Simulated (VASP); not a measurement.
## Mg3Sb2: energy above the fitted minimum against volume, fitted and tested on a withheld row

The database entry behind the starting cell differs from later determinations by our own check (about 0.5 % long), so it need not match the best structure at ambient conditions.

System: Mg3Sb2, 3 Mg and 2 Sb in the cell, space group P-3m1. From the study “Mg3Sb2 with LDA: from relaxation to properties”.

Method: Birch-Murnaghan fit, LDA; plane waves and PAW (VASP 6.6.1). Spin-orbit coupling is left out, and with elements this heavy it would split and shift bands near the edges, and it can change the kind of a small gap. No search among competing phases was made, and a listed structure need not be the one stable at ambient conditions. All values are for a static lattice at zero temperature.

Computed values, one withheld:

```csv
volume (Å³/atom),energy above the fitted minimum (eV/atom)
23.458,0.01536
23.957,0.00649
24.456,0.00151
24.955,0.00001
25.454,0.00164
25.953,?
26.452,0.01313
```

Fit the rows given and predict the energy above the fitted minimum at volume = 25.953 Å³/atom.

**Law.** Energy against volume follows the Birch–Murnaghan form, which is a polynomial in the Eulerian strain: third order, a cubic in t = (V/24.955)^(−2/3) − 1. In symbols, E = c0 + c1 t + c2 t² + c3 t³, with energy above the fitted minimum in eV/atom.

**Fit.** Least squares on 6 rows gives c0 = 5.6867e-6, c1 = -0.0092606, c2 = 8.83838 and c3 = 0.993827.

| volume (Å³/atom) | t | computed | fit | computed − fit |
| --- | --- | --- | --- | --- |
| 23.458 | 0.042104 | 0.01536 | 0.015358 | 0.000002 |
| 23.957 | 0.027583 | 0.00649 | 0.006495 | -0.000005 |
| 24.456 | 0.013557 | 0.00151 | 0.001507 | 0.000003 |
| 24.955 | 0 | 0.00001 | 0.000006 | 0.000004 |
| 25.454 | -0.013112 | 0.00164 | 0.001645 | -0.000005 |
| 26.452 | -0.038094 | 0.01313 | 0.013129 | 0.000001 |

The slope vanishes at t = 5.24e-4, so the minimum lies at V = 24.955 × (1 + t)^(−3/2) = 24.94 Å³/atom. There B = V d²E/dV² = (4/9)(1 + t)² (d²E/dt²) / V = 50.5 GPa.

**Prediction.** At volume = 25.953 Å³/atom, t = -0.025803, so the law predicts 0.006112 eV/atom. The computed value is 0.00611 eV/atom, within one unit of its last digit of the prediction. The row lies between fitted rows, so this is an interpolation. The miss is of the size of the rounding of the printed values.

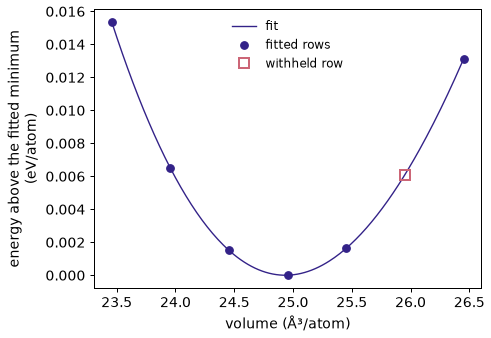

The rows, the fitted law and the withheld row.

Measured cost of this study's runs, whether or not they are used above (VASP, LDA, Mg3Sb2, 5 atoms, cutoff 400 eV), all on 4 MPI ranks of Intel Xeon Platinum 8259CL at 2.50GHz (Skylake/Cascade Lake), shared host:

| run | k-mesh | runs | wall time |
| --- | --- | --- | --- |
| cell relaxation | 6×6×3 | 2 | 6.2 to 28 s each |
| SCF | 6×6×3 | 8 | 7.2 to 7.8 s each |
| SCF and bands | 6×6×3 | 1 | 41 s |
| SCF and DOS | 9×9×5 | 1 | 23 s |
| DFPT phonons | 8×8×5 | 1 | 4.2 min |

[Lines on the potential files, build, host, timing and source positions are cut from VASP's logs without a mark.]

[Logs are printed without paths, hosts, clocks, repeated set-up lines and the standing remarks that a program may print on its own settings, such as how far it seeks lower states.]

[Hosts, paths, dates, database ids (printed as entryN), source tags and the programs' standing remarks are cut or masked in the printed files.]

[A measured line is paired with the nearest computed mode of its activity, which favours agreement.]

[In band tables of VASP the shares of atoms and orbitals are scaled to a sum of 1 inside the atoms' spheres.]
